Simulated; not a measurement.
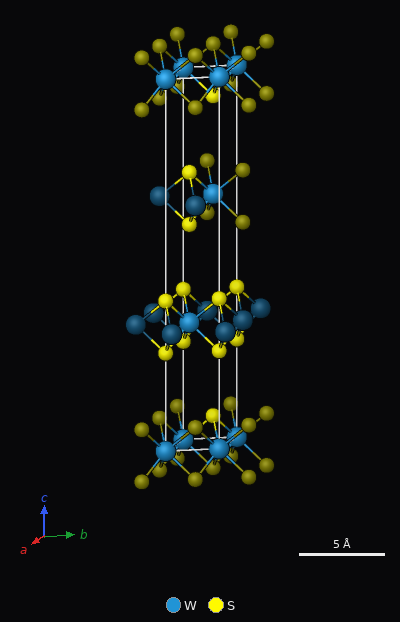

**Figure 1.** The input geometry (ball-and-stick view of the cell 3 times as large as that of the calculation, set on its symmetry axes, seen slightly off an axis; neighbours outside the cell are drawn fainter).

Run report: WS2, geometry relaxation (part 1 of 2)

WS2 (R3m, 3 atoms in the cell), computed with DFT, PBE, plane waves, PAW, no spin polarisation.

The structure was made by swapping elements on the sites of another compound; it need not be a known phase.

The program's output:
```
basis.fft_grid_basis auto: the FFT boxes are laid along the combinations [[1, 0, -1], [0, 1, -1], [0, 0, 1]] of the cell's own vectors, 3.232, 3.232 and 7.774 Å long. The dense box has 24×24×54 points. Along the cell's own vectors, as sized, it would have 54×54×54, 5.06 times as many. Of the 6 symmetry operations that the crystal satisfies within crystal.symmetry.tolerance (time reversal apart; of a slab, those that keep its plane) the dense box along the cell's own vectors carries 6, and the one as laid loses 4 of those. basis.fft_grid_basis: typed keeps the cell's own vectors: state it where this run's energies or levels are differenced outside the engine with another run's, or held beside a run that keeps those vectors.
Engine: dft, aarch64-unknown-linux-gnu
Pseudopotentials: kind: paw
Pseudopotential: W, paw, valence charge 14, recommended cutoff 420 eV (normal), W.paw
Pseudopotential: S, paw, valence charge 6, recommended cutoff 420 eV (normal), S.paw
Functional definition: PBE
  parameter kappa = 0.804
  parameter beta = 0.06672455060314922
  exchange = pbe_x(kappa = kappa, mu = beta*pi^2/3)
  correlation = pbe_c(beta = beta)
Crystal: 3 atoms, lattice volume = 68.249 Å³
Basis set: ecut = 420 eV, 1351 PW (Γ), FFT grids on a1−a3, a2−a3, a3, exchange–correlation on 48×48×108 points (8 copies of the dense FFT grid, shifted against one another)
Bands: 17, of which v1, the nominal top of the filled ones, is band 13 counted from 1 (12 counted from 0)
Symmetry: 6 space group operations
Space group: R3m (ITA 160), of the structure as read, at distance tolerance 4.1e-5 Å
k-points: 189 of 1728 (time reversal used)
Non-local potential: W, projectors of the file, l = 0: 3, l = 1: 2, l = 2: 2, l = 3: 1
Non-local potential: S, projectors of the file, l = 0: 2, l = 1: 2, l = 2: 2
PAW form: soft (Blöchl's): semilocal exchange-correlation on the pseudo side does not see the compensation charge
PAW one-centre angular grid: W, 590 points (default); XC on 64 Gauss nodes
PAW one-centre angular grid: S, 110 points (default); XC on 64 Gauss nodes
Initial density: superposition of atomic densities (neutral atoms: chi_scale 0, normalization atom), corrected by the library's trained network
Initial wavefunctions: pseudopotential atomic-orbital guess
Functional: x = pbe(κ = 0.804, μ = 0.2195149727645171), c = pbe(β = 0.06672455060314922)
SCF iter   1: F=—  HF=-12191.402579 eV  |F-HF|=—  |Δ(HF+E_count)|=         —  Δρ=4.87e-3  dr2=1.54e-2  ethr=1.77e-3  ⟨swp⟩=5.3  Hψ=13387  notcnv=0
preconditioner: auto → none  [insulator: Δε(μ)=1.472 eV  Ē_g=8.421 eV  σ=0.020 eV  W_gap=1.00  n_scr=16 (ndim 8)  ℏωp=19.1 eV  f_vac=0.195  D(μ)=0.00/eV (n_scr^D=0)  ε∞_Penn≈6.1]
SCF iter   2: F=—  HF=-12191.412459 eV  |F-HF|=—  |Δ(HF+E_count)|=   9.88e-3  Δρ=4.68e-3  dr2=4.68e-2  ethr=5.91e-5  ⟨swp⟩=4.4  Hψ=9607  notcnv=0
SCF iter   3: F=—  HF=-12191.406154 eV  |F-HF|=—  |Δ(HF+E_count)|=   6.30e-3  Δρ=1.92e-3  dr2=1.71e-3  ethr=5.91e-5  ⟨swp⟩=4.0  Hψ=8818  notcnv=0
iter 4 solved again at ethr=1.63e-7 eV; its pass at ethr=6.58e-6 eV (dr2=4.24e-5 eV) is discarded
SCF iter   4: F=—  HF=-12191.407378 eV  |F-HF|=—  |Δ(HF+E_count)|=   1.22e-3  Δρ=3.69e-4  dr2=3.44e-5  ethr=1.63e-7  ⟨swp⟩=3.1  Hψ=13323  notcnv=0
eigensolver tolerance schedule: the retry pair's looser diagonalisation over-reported the residual by 0.23 of it (diagonalisation noise at 0.24 of the residual, at the tolerance the schedule requests for it); recorded, not acted on — ethr = c·dr2/N_el stays at c = 1.0e-1
SCF iter   5: F=—  HF=-12191.407389 eV  |F-HF|=—  |Δ(HF+E_count)|=   1.08e-5  Δρ=6.09e-5  dr2=6.09e-6  ethr=1.32e-7  ⟨swp⟩=3.0  Hψ=6990  notcnv=0
SCF iter   6: F=—  HF=-12191.407389 eV  |F-HF|=—  |Δ(HF+E_count)|=   5.51e-7  Δρ=3.83e-5  dr2=3.93e-6  ethr=2.34e-8  ⟨swp⟩=3.1  Hψ=6628  notcnv=0
SCF iter   7: F=—  HF=-12191.407389 eV  |F-HF|=—  |Δ(HF+E_count)|=   4.42e-7  Δρ=1.78e-5  dr2=6.94e-7  ethr=1.51e-8  ⟨swp⟩=2.0  Hψ=5673  notcnv=0
SCF iter   8: F=-12191.407389 eV  HF=-12191.407389 eV  |F-HF|=1.86e-9  |Δ(HF+E_count)|=   2.07e-8  Δρ=3.70e-6  dr2=1.42e-8  ethr=2.67e-9  ⟨swp⟩=3.0  Hψ=6095  notcnv=0
SCF 1 converged in 8 iterations: F = -12191.407389 eV  dr2 = 1.42e-8
  Residual-converged pass: ⟨swp⟩=4.0  Hψ=8597  notcnv=0  max |occ|·‖R‖ = 6.6e-6 eV (tolerance 6.7e-6 eV)  dr2=1.39e-8  dr2_onsite=1.77e-10  max |Δocc| = 0.0e0
  greatest PAW one-centre occupation: 1.000 electrons in one spin orbital (limit 2), on the W atom at site 0 (counted from 0), in its partial waves of l = 0
relax step   1: F+E_penalty+E_count = -12191.40738866 eV  Δ(F+E_penalty+E_count) = +0.000e0 eV  max|allowed force component| = 5.427e-1 eV/Å  Δτ_max = 0.0000 Å  P = -4.298 GPa  Ω = 68.249 Å³  (8 SCF iters, dr2 threshold 1.00e-7 eV, accepted)
Crystal: 3 atoms, lattice volume = 64.691 Å³
Basis set: ecut = 420 eV, 1243 PW (Γ), FFT grids on a1−a3, a2−a3, a3, exchange–correlation on 48×48×108 points (8 copies of the dense FFT grid, shifted against one another)
Initial density: handed on by an earlier stage of this run
Initial wavefunctions: those handed on with the density
iter 1 solved again at ethr=2.42e-4 eV; its pass at ethr=1.00e-1 eV (dr2=6.30e-2 eV) is discarded
SCF iter   1: F=—  HF=-12191.436138 eV  |F-HF|=—  |Δ(HF+E_count)|=         —  Δρ=4.51e-3  dr2=6.55e-2  ethr=2.42e-4  ⟨swp⟩=4.5  Hψ=16783  notcnv=0
preconditioner: auto → none  [insulator: Δε(μ)=1.817 eV  Ē_g=8.780 eV  σ=0.020 eV  W_gap=1.00  n_scr=10 (ndim 8)  ℏωp=19.6 eV  f_vac=0.189  D(μ)=0.00/eV (n_scr^D=0)  ε∞_Penn≈6.0]
SCF iter   2: F=—  HF=-12191.461412 eV  |F-HF|=—  |Δ(HF+E_count)|=   2.53e-2  Δρ=9.39e-3  dr2=2.30e-1  ethr=2.42e-4  ⟨swp⟩=4.2  Hψ=9679  notcnv=0  recentre
iter 3 solved again at ethr=7.14e-6 eV; its pass at ethr=2.42e-4 eV (dr2=1.86e-3 eV) is discarded
SCF iter   3: F=—  HF=-12191.425208 eV  |F-HF|=—  |Δ(HF+E_count)|=   3.62e-2  Δρ=1.20e-3  dr2=1.87e-3  ethr=7.14e-6  ⟨swp⟩=2.9  Hψ=15375  notcnv=0
SCF iter   4: F=—  HF=-12191.424946 eV  |F-HF|=—  |Δ(HF+E_count)|=   2.62e-4  Δρ=3.63e-4  dr2=4.90e-5  ethr=7.14e-6  ⟨swp⟩=3.0  Hψ=6512  notcnv=0
SCF iter   5: F=—  HF=-12191.424925 eV  |F-HF|=—  |Δ(HF+E_count)|=   2.10e-5  Δρ=7.18e-5  dr2=5.28e-6  ethr=1.89e-7  ⟨swp⟩=3.2  Hψ=7470  notcnv=0
SCF iter   6: F=—  HF=-12191.424925 eV  |F-HF|=—  |Δ(HF+E_count)|=   3.79e-7  Δρ=2.04e-5  dr2=3.83e-7  ethr=2.03e-8  ⟨swp⟩=3.0  Hψ=5909  notcnv=0
SCF iter   7: F=—  HF=-12191.424925 eV  |F-HF|=—  |Δ(HF+E_count)|=   2.49e-7  Δρ=1.99e-5  dr2=1.40e-6  ethr=1.47e-9  ⟨swp⟩=4.0  Hψ=7596  notcnv=0
SCF iter   8: F=-12191.424925 eV  HF=-12191.424925 eV  |F-HF|=1.22e-8  |Δ(HF+E_count)|=   2.38e-7  Δρ=2.99e-6  dr2=1.46e-8  ethr=1.47e-9  ⟨swp⟩=3.1  Hψ=6863  notcnv=0
SCF 2 converged in 8 iterations: F = -12191.424925 eV  dr2 = 1.46e-8
  Residual-converged pass: ⟨swp⟩=4.0  Hψ=7545  notcnv=0  max |occ|·‖R‖ = 1.2e-5 eV (tolerance 1.2e-5 eV)  dr2=1.57e-8  dr2_onsite=1.43e-10  max |Δocc| = 0.0e0
relax step   2: F+E_penalty+E_count = -12191.42492503 eV  Δ(F+E_penalty+E_count) = -1.754e-2 eV  max|allowed force component| = 1.127e-1 eV/Å  Δτ_max = 0.0044 Å  P = +2.604 GPa  Ω = 64.691 Å³  energy of the carried Pulay correction = +4.655e-4 eV  (8 SCF iters, dr2 threshold 3.00e-7 eV, accepted)
Crystal: 3 atoms, lattice volume = 66.487 Å³
Basis set: ecut = 420 eV, 1297 PW (Γ), FFT grids on a1−a3, a2−a3, a3, exchange–correlation on 48×48×108 points (8 copies of the dense FFT grid, shifted against one another)
iter 1 solved again at ethr=5.20e-5 eV; its pass at ethr=1.00e-1 eV (dr2=1.35e-2 eV) is discarded
SCF iter   1: F=—  HF=-12191.443980 eV  |F-HF|=—  |Δ(HF+E_count)|=         —  Δρ=2.02e-3  dr2=1.41e-2  ethr=5.20e-5  ⟨swp⟩=4.7  Hψ=17202  notcnv=0
preconditioner: auto → none  [insulator: Δε(μ)=1.665 eV  Ē_g=8.684 eV  σ=0.020 eV  W_gap=1.00  n_scr=10 (ndim 8)  ℏωp=19.3 eV  f_vac=0.197  D(μ)=0.00/eV (n_scr^D=0)  ε∞_Penn≈5.9]
SCF iter   2: F=—  HF=-12191.448807 eV  |F-HF|=—  |Δ(HF+E_count)|=   4.83e-3  Δρ=4.27e-3  dr2=4.68e-2  ethr=5.20e-5  ⟨swp⟩=4.0  Hψ=9658  notcnv=0  recentre
iter 3 solved again at ethr=2.58e-6 eV; its pass at ethr=5.20e-5 eV (dr2=6.71e-4 eV) is discarded
SCF iter   3: F=—  HF=-12191.441537 eV  |F-HF|=—  |Δ(HF+E_count)|=   7.27e-3  Δρ=6.96e-4  dr2=6.79e-4  ethr=2.58e-6  ⟨swp⟩=2.4  Hψ=14675  notcnv=0
SCF iter   4: F=—  HF=-12191.441444 eV  |F-HF|=—  |Δ(HF+E_count)|=   9.33e-5  Δρ=2.58e-4  dr2=2.17e-5  ethr=2.58e-6  ⟨swp⟩=3.0  Hψ=6349  notcnv=0
SCF iter   5: F=—  HF=-12191.441443 eV  |F-HF|=—  |Δ(HF+E_count)|=   3.36e-7  Δρ=3.95e-5  dr2=1.69e-6  ethr=8.33e-8  ⟨swp⟩=3.0  Hψ=6838  notcnv=0
SCF iter   6: F=-12191.441443 eV  HF=-12191.441443 eV  |F-HF|=8.24e-8  |Δ(HF+E_count)|=   2.00e-7  Δρ=1.54e-5  dr2=1.46e-7  ethr=6.52e-9  ⟨swp⟩=2.9  Hψ=5987  notcnv=0
SCF 3 converged in 6 iterations: F = -12191.441443 eV  dr2 = 1.46e-7
  Residual-converged pass: ⟨swp⟩=4.1  Hψ=8920  notcnv=0  max |occ|·‖R‖ = 1.1e-5 eV (tolerance 1.2e-5 eV)  dr2=1.09e-7  dr2_onsite=6.18e-9  max |Δocc| = 0.0e0
relax step   3: F+E_penalty+E_count = -12191.44144297 eV  Δ(F+E_penalty+E_count) = -1.652e-2 eV  max|allowed force component| = 6.596e-3 eV/Å  Δτ_max = 0.0099 Å  P = -0.124 GPa  Ω = 66.487 Å³  energy of the carried Pulay correction = +2.275e-4 eV  (6 SCF iters, dr2 threshold 3.00e-7 eV, accepted)
Crystal: 3 atoms, lattice volume = 66.352 Å³
iter 1 solved again at ethr=1.96e-6 eV; its pass at ethr=1.00e-1 eV (dr2=5.08e-4 eV) is discarded
SCF iter   1: F=—  HF=-12191.441577 eV  |F-HF|=—  |Δ(HF+E_count)|=         —  Δρ=1.46e-4  dr2=5.42e-5  ethr=1.96e-6  ⟨swp⟩=4.4  Hψ=13610  notcnv=0
preconditioner: auto → none  [insulator: Δε(μ)=1.645 eV  Ē_g=8.678 eV  σ=0.020 eV  W_gap=1.00  n_scr=10 (ndim 8)  ℏωp=19.3 eV  f_vac=0.195  D(μ)=0.00/eV (n_scr^D=0)  ε∞_Penn≈6.0]
SCF iter   2: F=—  HF=-12191.441576 eV  |F-HF|=—  |Δ(HF+E_count)|=   1.37e-6  Δρ=2.53e-4  dr2=1.56e-4  ethr=2.09e-7  ⟨swp⟩=4.0  Hψ=7380  notcnv=0
iter 3 solved again at ethr=1.37e-8 eV; its pass at ethr=2.09e-7 eV (dr2=3.57e-6 eV) is discarded
SCF iter   3: F=—  HF=-12191.441552 eV  |F-HF|=—  |Δ(HF+E_count)|=   2.39e-5  Δρ=5.26e-5  dr2=3.64e-6  ethr=1.37e-8  ⟨swp⟩=2.2  Hψ=12526  notcnv=0
SCF iter   4: F=—  HF=-12191.441552 eV  |F-HF|=—  |Δ(HF+E_count)|=   5.66e-7  Δρ=1.91e-5  dr2=1.26e-7  ethr=1.37e-8  ⟨swp⟩=2.4  Hψ=5747  notcnv=0
SCF iter   5: F=-12191.441552 eV  HF=-12191.441552 eV  |F-HF|=2.16e-8  |Δ(HF+E_count)|=   2.27e-8  Δρ=3.87e-6  dr2=2.51e-8  ethr=4.85e-10  ⟨swp⟩=3.7  Hψ=7145  notcnv=0
SCF 4 converged in 5 iterations: F = -12191.441552 eV  dr2 = 2.51e-8
  Residual-converged pass: ⟨swp⟩=3.3  Hψ=7076  notcnv=0  max |occ|·‖R‖ = 6.8e-6 eV (tolerance 6.9e-6 eV)  dr2=2.60e-8  dr2_onsite=3.40e-10  max |Δocc| = 0.0e0
relax step   4: F+E_penalty+E_count = -12191.44155163 eV  Δ(F+E_penalty+E_count) = -1.087e-4 eV  max|allowed force component| = 1.063e-3 eV/Å  Δτ_max = 0.0016 Å  P = -0.005 GPa  Ω = 66.352 Å³  energy of the carried Pulay correction = +2.451e-4 eV  (5 SCF iters, dr2 threshold 1.06e-7 eV, accepted)
Initial wavefunctions: pseudopotential atomic-orbital guess (no wavefunctions were taken with the density)
iter 1 solved again at ethr=4.68e-6 eV; its pass at ethr=1.00e-1 eV (dr2=1.22e-3 eV) is discarded
```

The run behind this (3 atoms in its input) took 79 s of wall time on 2 threads of Arm Neoverse V1, with a peak memory of 0.44 GiB. Launch command: `dft run input.yaml --threads 2 --pin off --max-ram 5120MiB --backend cpu --events-out ev --progress --plain --runs-dir out`. The host was shared with other jobs. The program was a development build.
